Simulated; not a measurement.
# Dielectric function of WSe₂

WSe₂ (space group P6₃/mmc, No. 194), a = 3.290 Å and c = 12.970 Å. The program computed the response with PBE, for independent particles, on a mesh of 9 × 9 × 2 k-points with the bands interpolated in between, with Gaussian lines of 0.17 eV full width.

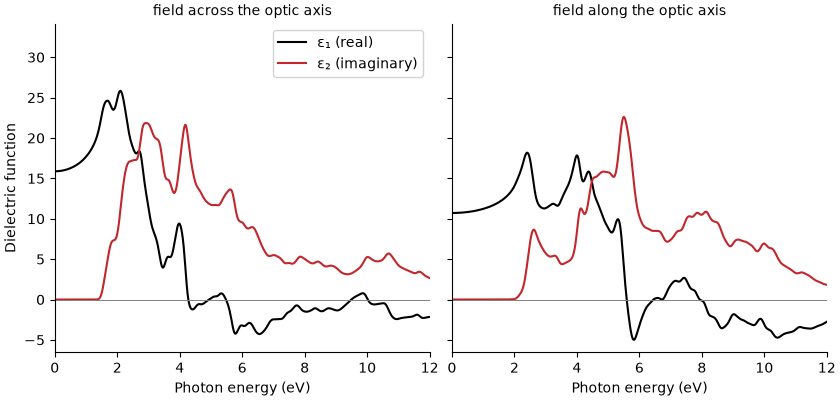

With the ions held still, the dielectric constant at zero frequency is 15.88 with the field across the optic axis; its root, 3.98, is the refractive index between the lattice vibrations and the gap. ε₂ is largest at 2.9 eV (21.8) and almost as large at 4.2 eV, with further clear peaks at 5.6 and 10.7 eV. ε₁ first turns negative at 4.3 eV. With the field along the optic axis, ε₁ starts from 10.71 (an index of 3.27). ε₂ is largest at 5.5 eV, where it reaches 22.6, with further clear peaks at 2.6 and 8.1 eV. ε₁ first turns negative at 5.6 eV. The smallest vertical gap is 1.53 eV.

Local fields are left out. The smallest gap of all, 0.97 eV, is indirect; the weak absorption that sets in there needs phonons and is missing here. PBE as a rule gives too small a gap, while the missing spin–orbit coupling, sizeable for W, as a rule widens it.

The run (SCF, optical response and bands, PBE, WSe2, 6 atoms, k-mesh 8×8×2, cutoff 420 eV, dense mesh 9×9×2) took 2.6 min on 4 threads of Intel Xeon at 2.50GHz (Skylake/Cascade Lake), shared host.
